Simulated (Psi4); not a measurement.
# RbNa (SMILES [Na][Rb]) at r2SCAN/def2-TZVP (core potential, sweep point 6)

Aim: the vertical ionisation energy of RbNa at r2SCAN/def2-TZVP (core potential, sweep point 6), from 2 runs. 

Program for the calculation: Psi4 1.11.

4 further runs of the same task are left out: 4 set aside as unsound or not needed.

**What is known from experiment.**

For ²³Na⁸⁷Rb in its X ¹Σ⁺ ground state, two-photon Raman (STIRAP) spectroscopy of ultracold molecules at 335.2 G gives binding energies of 149.20997 ± 0.00009 THz for v = 0, J = 0 and 146.03718 ± 0.00009 THz for v = 1, J = 0 [1]. Both are measured from separated Na and Rb atoms, each in F = 1, M_F = 1 at that field, and the wavelength meter sets the uncertainty [1]. Their difference puts the first vibrational interval at 3.17279 THz.

Microwave and Raman spectra of the same species give a v = 0 rotational constant of 2.0896628 ± 0.0000004 GHz [1]. The hyperfine fit yields nuclear quadrupole couplings (eqQ) of −3.048 ± 0.013 MHz for ⁸⁷Rb and −0.139 ± 0.040 MHz for ²³Na, and a scalar nuclear spin–spin coupling c₄ of 6.56 ± 0.23 kHz, with the very small constants c_Na, c_Rb and c₃ held at literature values [1]. A static calculation at the potential minimum should give a well depth larger than the v = 0 binding energy by the zero-point energy, roughly 1.6 THz, and a rotational constant slightly above the v = 0 value.

Sources

[1] "High-resolution Internal State Control of Ultracold $^{23}$Na$^{87}$Rb Molecules" (2018, arXiv:1801.00108)

The runs below aren't set against these values.

### 1 The molecule

RbNa has 2 atoms, charge 0, and is taken as a singlet. As SMILES, `[Na][Rb]`. Geometry: relaxed at PBE0-D4/def2-TZVP.

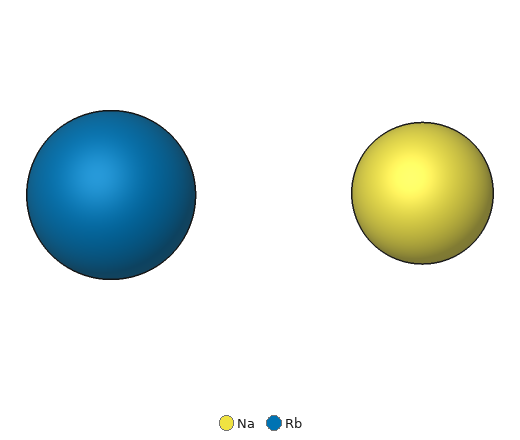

Viewed from a chosen angle; sodium yellow, rubidium blue.

### 2 A single-point energy at r2SCAN/def2-TZVP (core potential, sweep point 6)

File job.py:

```python
import psi4

psi4.set_memory(1600000000)
psi4.set_num_threads(1)
psi4.core.set_output_file('psi4.out', False)

mol = psi4.geometry("""
0 1
Na     0.00000000     0.00000000    -0.39877001
Rb     0.00000000     0.00000000     6.59344342
units bohr
symmetry c1
""")

psi4.set_options(dict(basis='def2-TZVP', puream=True, scf_type='pk', dft_radial_points=99, dft_spherical_points=590))

e_tot = psi4.energy("r2scan")
print(f'r2scan energy: {e_tot:.10f} Eh')
for k, v in sorted(psi4.core.scalar_variables().items()):
    print(f'{k:45s} {v:18.10f}')
```

Launch:

```sh
python job.py
```

psi4.out:

```text
[...]
    !!!  WARNING: ECP capability is in beta. Please check occupations closely.  !!!
[...]
  Running in c1 symmetry.
[...]
  Nuclear repulsion =   14.158606711751933
[...]
  Multiplicity = 1
[...]
  Nalpha       = 10
  Nbeta        = 10
[...]
    Number of basis functions: 65
[...]
   @RKS iter   1:  -186.31251058467080   -4.42837e-01   3.45243e-03 DIIS/ADIIS
[...]
   @RKS iter   9:  -186.35745583922889   -2.97615e-08   3.55318e-07 DIIS
[...]
    Orbital Energies [Eh]
    ---------------------
    Doubly Occupied:
       1A    -38.210469     2A     -2.139375     3A     -1.231648
       4A     -1.060147     5A     -1.059990     6A     -1.059990
       7A     -0.610688     8A     -0.610688     9A     -0.609139
      10A     -0.098638
[...]
  @RKS Final Energy:  -186.35745583922889
   => Energetics <=
    Nuclear Repulsion Energy =             14.1586067117519327
    One-Electron Energy =                -296.0143262895304588
    Two-Electron Energy =                 113.6058430443390819
    DFT Exchange-Correlation Energy =     -18.1075793057894430
    Empirical Dispersion Energy =           0.0000000000000000
    VV10 Nonlocal Energy =                  0.0000000000000000
    Total Energy =                       -186.3574558392288907
[...]
 Multipole Moments:
 ------------------------------------------------------------------------------------
     Multipole            Electronic (a.u.)      Nuclear  (a.u.)        Total (a.u.)
 ------------------------------------------------------------------------------------
 L = 1.  Multiply by 2.5417464519 to convert [e a0] to [Debye]
 Dipole X            :         -0.0000000            0.0000000           -0.0000000
 Dipole Y            :          0.0000000            0.0000000            0.0000000
 Dipole Z            :         48.5621281          -47.1187869            1.4433413
 Magnitude           :                                                    1.4433413
[...]
```

On the terminal:

```text
r2scan energy: -186.3574558392 Eh
CURRENT ENERGY                                   -186.3574558392
CURRENT REFERENCE ENERGY                         -186.3574558392
DD SOLVATION ENERGY                                 0.0000000000
DFT FUNCTIONAL TOTAL ENERGY                      -186.3574558392
DFT TOTAL ENERGY                                 -186.3574558392
DFT VV10 ENERGY                                     0.0000000000
DFT XC ENERGY                                     -18.1075793058
GRID ELECTRONS ALPHA                               10.0000000886
GRID ELECTRONS BETA                                10.0000000886
GRID ELECTRONS TOTAL                               20.0000001771
NUCLEAR REPULSION ENERGY                           14.1586067118
ONE-ELECTRON ENERGY                              -296.0143262895
PCM POLARIZATION ENERGY                             0.0000000000
PE ENERGY                                           0.0000000000
SCF ITERATION ENERGY                             -186.3574558392
SCF ITERATIONS                                      9.0000000000
SCF TOTAL ENERGY                                 -186.3574558392
TWO-ELECTRON ENERGY                               113.6058430443
XC GRID RADIAL POINTS                              99.0000000000
XC GRID SPHERICAL POINTS                          590.0000000000
XC GRID TOTAL POINTS                           111702.0000000000
```

Wall time 7.8 s (1 thread of Intel Xeon at 2.70GHz, shared host); peak memory 0.66 GiB.

### 3 The doublet cation

File calc.py:

```python
import psi4

psi4.set_memory(1600000000)
psi4.set_num_threads(1)
psi4.set_output_file('run.log', False)

geom = psi4.geometry("""
1 2
Na     0.00000000     0.00000000    -0.39877001
Rb     0.00000000     0.00000000     6.59344342
units bohr
symmetry c1
""")

psi4.set_options({
    'basis': 'def2-TZVP',
    'reference': 'uks',
    'puream': True,
    'scf_type': 'pk',
    'dft_radial_points': 99,
    'dft_spherical_points': 590,
    'maxiter': 100,
})

e_tot = psi4.energy("R2SCAN", molecule=geom)
print(f'total energy {e_tot:.8f} hartree = {e_tot * 27.211386:.5f} eV')
for k, v in sorted(psi4.core.scalar_variables().items()):
    print(f'{k:45s} {v:18.10f}')
```

Launch:

```sh
python calc.py
```

run.log:

```text
[...]
    !!!  WARNING: ECP capability is in beta. Please check occupations closely.  !!!
[...]
  Running in c1 symmetry.
[...]
  Nuclear repulsion =   14.158606711751933
[...]
  Multiplicity = 2
[...]
  Nalpha       = 10
  Nbeta        = 9
[...]
    Number of basis functions: 65
[...]
   @UKS iter   1:  -186.17701663157260   -3.07343e-01   2.75864e-03 ADIIS/DIIS
[...]
   @UKS iter   7:  -186.20406398109520   -4.69220e-09   2.50902e-07 DIIS
[...]
   @S^2 Observed:                7.501494554E-01
[...]
    Orbital Energies [Eh]
    ---------------------
    Alpha Occupied:
       1A    -38.394593     2A     -2.323590     3A     -1.397376
       4A     -1.244353     5A     -1.244259     6A     -1.244259
       7A     -0.775396     8A     -0.775396     9A     -0.774585
      10A     -0.262724
    Alpha Virtual:
      11A     -0.170841    12A     -0.161489    13A     -0.161489
      14A     -0.123036    15A     -0.086743    16A     -0.086743
      17A     -0.084452    18A     -0.067890    19A     -0.067875
      20A     -0.055704    21A     -0.055704    22A     -0.042079
      23A     -0.015026    24A     -0.015026    25A     -0.013696
[...]
  @UKS Final Energy:  -186.20406398109520
   => Energetics <=
    Nuclear Repulsion Energy =             14.1586067117519327
    One-Electron Energy =                -292.5509532455440649
    Two-Electron Energy =                 110.2052497042343191
    DFT Exchange-Correlation Energy =     -18.0169671515373970
    Empirical Dispersion Energy =           0.0000000000000000
    VV10 Nonlocal Energy =                  0.0000000000000000
    Total Energy =                       -186.2040639810952030
[...]
 Multipole Moments:
 ------------------------------------------------------------------------------------
     Multipole            Electronic (a.u.)      Nuclear  (a.u.)        Total (a.u.)
 ------------------------------------------------------------------------------------
 L = 1.  Multiply by 2.5417464519 to convert [e a0] to [Debye]
 Dipole X            :         -0.0000000            0.0000000           -0.0000000
 Dipole Y            :         -0.0000000            0.0000000           -0.0000000
 Dipole Z            :         46.3530509          -47.1187869           -0.7657360
 Magnitude           :                                                    0.7657360
[...]
```

Standard output:

```text
total energy -186.20406398 hartree = -5066.87066 eV
CURRENT ENERGY                                   -186.2040639811
CURRENT REFERENCE ENERGY                         -186.2040639811
DD SOLVATION ENERGY                                 0.0000000000
DFT FUNCTIONAL TOTAL ENERGY                      -186.2040639811
DFT TOTAL ENERGY                                 -186.2040639811
DFT VV10 ENERGY                                     0.0000000000
DFT XC ENERGY                                     -18.0169671515
GRID ELECTRONS ALPHA                               10.0000000903
GRID ELECTRONS BETA                                 9.0000000868
GRID ELECTRONS TOTAL                               19.0000001771
NUCLEAR REPULSION ENERGY                           14.1586067118
ONE-ELECTRON ENERGY                              -292.5509532455
PCM POLARIZATION ENERGY                             0.0000000000
PE ENERGY                                           0.0000000000
SCF ITERATION ENERGY                             -186.2040639811
SCF ITERATIONS                                      7.0000000000
SCF TOTAL ENERGY                                 -186.2040639811
TWO-ELECTRON ENERGY                               110.2052497042
XC GRID RADIAL POINTS                              99.0000000000
XC GRID SPHERICAL POINTS                          590.0000000000
XC GRID TOTAL POINTS                           111702.0000000000
```

It took 11 s on 1 thread of Intel Xeon at 2.70GHz, shared host; peak memory 0.66 GiB.

### 4 Outcome

Level: r2SCAN/def2-TZVP (core potential, sweep point 6).

| quantity | value |
| --- | --- |
| singlet RbNa: total energy | -186.35746 Eh |
| singlet RbNa: dipole moment | 3.67 D |
| singlet RbNa: HOMO energy | -2.68 eV |
| singlet RbNa: LUMO energy | -1.48 eV |
| singlet RbNa: HOMO–LUMO gap | 1.20 eV |
| doublet cation: total energy | -186.20406 Eh |
| doublet cation: HOMO energy (highest over α and β) | -7.15 eV |
| doublet cation: LUMO energy (lowest over α and β) | -5.57 eV |
| doublet cation: ⟨S²⟩ | 0.750 |
| vertical ionisation energy (to the doublet cation) | 4.174 eV |

What this shows: Removing an electron at fixed nuclei costs 4.17 eV (403 kJ/mol). The negative HOMO energy of the first species, 2.68 eV, lies 1.49 eV below that difference.
